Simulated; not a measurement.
**HSBr (triplet): one geometry, many settings at distance Br1–H2 along a hydrogen transfer = 1.993 Å**

What do other methods and options give for HSBr (triplet) at this geometry, and how long do they take?

Program: an electronic-structure code, Gaussian basis. Level of theory: the settings change from run to run. These are calculated values, not measurements.

7 further runs of the same task are left out: 4 that didn't finish, 3 set aside as unsound or not needed.

## 1. The geometry

The geometry derives from fragments relaxed apart (PBE0/def2-TZVP) and kept rigid, so it is no stationary point. A hydrogen atom is moved between rigid fragments. No spin-orbit coupling is included. The filled d shell of Br may be among the frozen orbitals whatever the setting's name suggests; the logs give the count.

3 atoms, charge 0, spin multiplicity 3.

Atoms are counted from 1 here; the program's logs count them from 0.

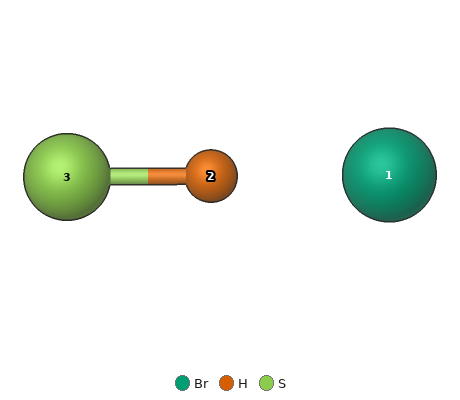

The geometry (bromine teal, hydrogen orange, sulfur green); atoms are numbered from 1 in the order of the file.

## 2. CCSD(T) on UHF/def2-mTZVP

in.yaml reads:

```yaml
crystal:
  periodic: [false, false, false]
  atoms:
    - {symbol: Br, position_ang: [0.000000, 0.000000, -1.865000]}
    - {symbol: H, position_ang: [0.000000, 0.000000, 0.128000]}
    - {symbol: S, position_ang: [0.000000, 0.000000, 1.737000]}
basis:
  gaussian: {orbitals: def2-mTZVP}
magnetization: {spin_polarized: true, initial_magnetization: 2}
correlation: {method: ccsd_t, electrons: valence}
```

Run with:

```bash
$ dft run in.yaml --threads 1 --pin off --events-out ev --progress --plain --max-ram 2393MiB
```

Log, cut to the lines that bear on the results:

```text
Functional definition: HF
  name "HF"
  cite "Fock, Z. Phys. 61, 126 (1930) doi:10.1007/BF01340294"
  parent pbe
[...]
548 factors; integrals over basis functions are off by at most 6.7e-4 eV
[...]
mean field -80830.13402665 eV, -2970.4526368466 hartree, gradient 2.5e-6 eV, S^2 2.088576; 20 other end points of the search recorded, 0 dependent functions left out
determinant -80830.13402665 eV, -2970.4526368466 hartree, with singles and doubles -80839.54829868 eV, -2970.7986049627 hartree
determinant -80829.80153118 eV, -2970.4404178634 hartree, with singles and doubles -80839.14847689 eV, -2970.7839117829 hartree
determinant -80829.77612149 eV, -2970.4394840745 hartree, with singles and doubles -80839.10908090 eV, -2970.7824640070 hartree
determinant -80829.65427847 eV, -2970.4350064262 hartree, with singles and doubles -80839.12633499 eV, -2970.7830980829 hartree
determinant -80827.08226127 eV, -2970.3404865377 hartree, with singles and doubles -80836.41191623 eV, -2970.6833450334 hartree
determinant -80830.13402665 eV, -2970.4526368466 hartree, with singles and doubles -80839.54777121 eV, -2970.7985855783 hartree
determinant -80829.80153118 eV, -2970.4404178634 hartree, with singles and doubles -80839.16170957 eV, -2970.7843980747 hartree
determinant -80829.77612149 eV, -2970.4394840745 hartree, with singles and doubles -80839.10884550 eV, -2970.7824553562 hartree
determinant -80829.65427847 eV, -2970.4350064262 hartree, with singles and doubles -80839.14438397 eV, -2970.7837613709 hartree
14 core orbitals not correlated: weight in the atoms' cores, before any rotation towards them, 1.000 or more for the frozen orbitals, at most 0.000 for the correlated occupied ones
reference -80830.13402665 eV, -2970.4526368466 hartree; 13, 11 occupied and 34, 36 virtual orbitals, 548 factors
second order -8.56498464 eV of doubles, -0.00000000 eV of singles
cycle   1  -9.41374544 eV  change   -8.9e-7 eV  update   1.8e-6
perturbative correction -0.21856723 eV, -0.0080321974 hartree
Total energy: -80839.76633932 eV, -2970.8066178082 hartree
```

Run time: 33 s. Hardware: 1 thread of Intel Xeon Platinum 8488C, shared host.

From the report: ⟨S²⟩ of the determinant 2.089 (pure triplet: 2.00); correlation -9.6323 eV; T1 0.014; largest double amplitude 0.08.

## 3. BCCD(T)/6-31G*

in.yaml reads:

```yaml
crystal:
  periodic: [false, false, false]
  atoms:
    - {symbol: Br, position_ang: [0.000000, 0.000000, -1.865000]}
    - {symbol: H, position_ang: [0.000000, 0.000000, 0.128000]}
    - {symbol: S, position_ang: [0.000000, 0.000000, 1.737000]}
basis:
  gaussian: {orbitals: "6-31G*"}
magnetization: {spin_polarized: false, initial_magnetization: 2}
hamiltonian: {xc: {name: PBE0}, pseudopotentials: {relativity: none}}
correlation: {method: bccd_t, electrons: outside_noble_gas}
```

Same command.

Log, cut to the lines that bear on the results:

```text
Functional definition: PBE0
  name "PBE0"
  cite "Adamo & Barone, J. Chem. Phys. 110, 6158 (1999) doi:10.1063/1.478522"
  cite "Perdew, Burke & Ernzerhof, Phys. Rev. Lett. 77, 3865 (1996) doi:10.1103/PhysRevLett.77.3865"
  parent pbe
[...]
529 factors; integrals over basis functions are off by at most 8.5e-4 eV
[...]
mean field -80874.30601877 eV, -2972.0759276162 hartree, gradient 7.1e-8 eV, S^2 2.000000; 11 other end points of the search recorded, 0 dependent functions left out
[...]
19 core orbitals not correlated: weight in the atoms' cores, before any rotation towards them, 1.000 or more for the frozen orbitals, at most 0.000 for the correlated occupied ones
reference -80819.87922235 eV, -2970.0757797395 hartree; 8, 6 occupied and 29, 31 virtual orbitals, 529 factors
second order -6.22522943 eV of doubles, -0.36859665 eV of singles
cycle   1  -6.99876298 eV  change   -8.6e-1 eV  update   6.7e-2
[...]
cycle  31  -7.46353649 eV  change    2.1e-6 eV  update   5.7e-6
perturbative correction -0.14047808 eV, -0.0051624742 hartree
WARN: these amplitudes may be one of several solutions (largest doubles amplitude 0.09, level shift 2.13 eV)
Total energy: -80827.48323691 eV, -2970.3552221207 hartree
```

Wall time 29 s (1 thread of Intel Xeon Platinum 8488C, shared host).

From the report: correlation -7.6040 eV; largest double amplitude 0.09. The report flags that the cluster equations may have other roots.

## 4. CCSD(T) on UHF/6-31G

in.yaml reads:

```yaml
crystal:
  periodic: [false, false, false]
  atoms:
    - {symbol: Br, position_ang: [0.000000, 0.000000, -1.865000]}
    - {symbol: H, position_ang: [0.000000, 0.000000, 0.128000]}
    - {symbol: S, position_ang: [0.000000, 0.000000, 1.737000]}
basis:
  gaussian: {orbitals: 6-31G}
magnetization: {spin_polarized: true, initial_magnetization: 2}
hamiltonian: {pseudopotentials: {relativity: scalar}}
correlation: {method: ccsd_t, electrons: all}
accuracy: high
```

Same command.

Log, cut to the lines that bear on the results:

```text
Functional definition: HF
  name "HF"
  cite "Fock, Z. Phys. 61, 126 (1930) doi:10.1007/BF01340294"
  parent pbe
[...]
691 factors; integrals over basis functions are off by at most 4.2e-9 eV
[...]
mean field -81528.46023485 eV, -2996.1156516555 hartree, gradient 4.1e-8 eV, S^2 2.095255; 21 other end points of the search recorded, 0 dependent functions left out
determinant -81528.46023485 eV, -2996.1156516555 hartree, with singles and doubles -81535.52125363 eV, -2996.3751393096 hartree
determinant -81528.02576370 eV, -2996.0996851353 hartree, with singles and doubles -81535.07851894 eV, -2996.3588691100 hartree
determinant -81528.00144819 eV, -2996.0987915568 hartree, with singles and doubles -81535.02783595 eV, -2996.3570065443 hartree
determinant -81527.86423035 eV, -2996.0937488942 hartree, with singles and doubles -81534.88334797 eV, -2996.3516967091 hartree
determinant -81525.42527133 eV, -2996.0041188032 hartree, with singles and doubles -81532.33172146 eV, -2996.2579261645 hartree
determinant -81525.32600723 eV, -2996.0004709150 hartree, with singles and doubles -81533.40798941 eV, -2996.2974782818 hartree
determinant -81528.46023485 eV, -2996.1156516555 hartree, with singles and doubles -81535.52009591 eV, -2996.3750967640 hartree
determinant -81528.02576370 eV, -2996.0996851353 hartree, with singles and doubles -81535.09502639 eV, -2996.3594757476 hartree
determinant -81528.00144819 eV, -2996.0987915568 hartree, with singles and doubles -81535.02667212 eV, -2996.3569637743 hartree
reference -81528.46023485 eV, -2996.1156516555 hartree; 27, 25 occupied and 17, 19 virtual orbitals, 691 factors
second order -6.89249645 eV of doubles, -0.00000000 eV of singles
cycle   1  -7.05985879 eV  change    2.3e-6 eV  update   2.9e-6
[...]
cycle  13  -7.05985348 eV  change    2.6e-9 eV  update   2.0e-9
perturbative correction -0.07159120 eV, -0.0026309282 hartree
Total energy: -81535.59167953 eV, -2996.3777274137 hartree
Relativity: scalar
```

It took 43 s on 1 thread of Intel Xeon Platinum 8488C, shared host; peak memory 0.26 GiB.

From the report: ⟨S²⟩ of the determinant 2.095 (pure triplet: 2.00); correlation -7.1314 eV; T1 0.010; largest double amplitude 0.11.

## 5. CCSD on ROHF/cc-pVDZ

in.yaml reads:

```yaml
crystal:
  periodic: [false, false, false]
  atoms:
    - {symbol: Br, position_ang: [0.000000, 0.000000, -1.865000]}
    - {symbol: H, position_ang: [0.000000, 0.000000, 0.128000]}
    - {symbol: S, position_ang: [0.000000, 0.000000, 1.737000]}
basis:
  gaussian: {orbitals: cc-pVDZ}
magnetization: {spin_polarized: false, initial_magnetization: 2}
correlation: {method: ccsd, electrons: all, diis_vectors: 12}
scf: {lower_state_search: light}
output: {forces: true}
```

Launched as before.

Log, cut to the lines that bear on the results:

```text
Functional definition: HF
  name "HF"
  cite "Fock, Z. Phys. 61, 126 (1930) doi:10.1007/BF01340294"
  parent pbe
[...]
553 factors; integrals over basis functions are off by at most 1.6e-3 eV
[...]
mean field -80829.06275594 eV, -2970.4132683744 hartree, gradient 3.5e-6 eV, S^2 2.000000; 20 other end points of the search recorded, 0 dependent functions left out
[...]
determinant -80829.06275594 eV, -2970.4132683744 hartree, with singles and doubles -80836.88771476 eV, -2970.7008303070 hartree
determinant -80828.91209486 eV, -2970.4077316815 hartree, with singles and doubles -80836.53302851 eV, -2970.6877958276 hartree
determinant -80828.88874394 eV, -2970.4068735513 hartree, with singles and doubles -80836.49709976 eV, -2970.6864754704 hartree
determinant -80828.73760032 eV, -2970.4013191256 hartree, with singles and doubles -80836.37463186 eV, -2970.6819748581 hartree
[...]
determinant -80828.88874394 eV, -2970.4068735513 hartree, with singles and doubles -80836.49707400 eV, -2970.6864745237 hartree
determinant -80828.73760032 eV, -2970.4013191256 hartree, with singles and doubles -80836.40571112 eV, -2970.6831169999 hartree
reference -80829.06275594 eV, -2970.4132683744 hartree; 27, 25 occupied and 23, 25 virtual orbitals, 553 factors
second order -6.76108625 eV of doubles, -0.16401326 eV of singles
cycle   1  -7.82496640 eV  change    2.8e-6 eV  update   2.5e-6
[...]
cycle   5  -7.82496474 eV  change   -1.2e-7 eV  update   7.5e-8
[...]
Total energy: -80836.88772069 eV, -2970.7008305248 hartree
Atom 0 at     0.000000     0.000000    -1.865000 Å, force    -0.000000    -0.000000     0.482107 eV/Å
Atom 1 at     0.000000     0.000000     0.128000 Å, force    -0.000000     0.000000     1.852950 eV/Å
Atom 2 at     0.000000     0.000000     1.737000 Å, force     0.000000    -0.000000    -2.335058 eV/Å
Dipole moment:     0.000000    -0.000000     0.039560 e Å
```

It took 57 s on 1 thread of Intel Xeon Platinum 8488C, shared host; peak memory 0.38 GiB.

From the report: correlation -7.8250 eV; T1 0.015; largest double amplitude 0.09.

## 6. All runs side by side

 † marks a result that the program doubts.

```tsv
level	correlated	functions	energy (eV)	time
CCSD(T) on UHF/def2-mTZVP	valence	61	-80839.7663	33 s
BCCD(T)/6-31G* (on PBE0 orbitals) †	outside noble gas	56	-80827.4832	29 s
CCSD(T) on UHF/6-31G (relativity set)	all	44	-81535.5917	43 s
CCSD on ROHF/cc-pVDZ	all	50	-80836.8877	57 s
```

## 7. Summary of results

| quantity | value |
| --- | --- |
| runs | 4 |
| quickest | BCCD(T)/6-31G* (on PBE0 orbitals) †, 29 s |
| slowest | CCSD on ROHF/cc-pVDZ, 57 s |

What this shows: Total energies in different bases, with other cores or another treatment of relativity can't be set against each other. The times lie within a factor of two.
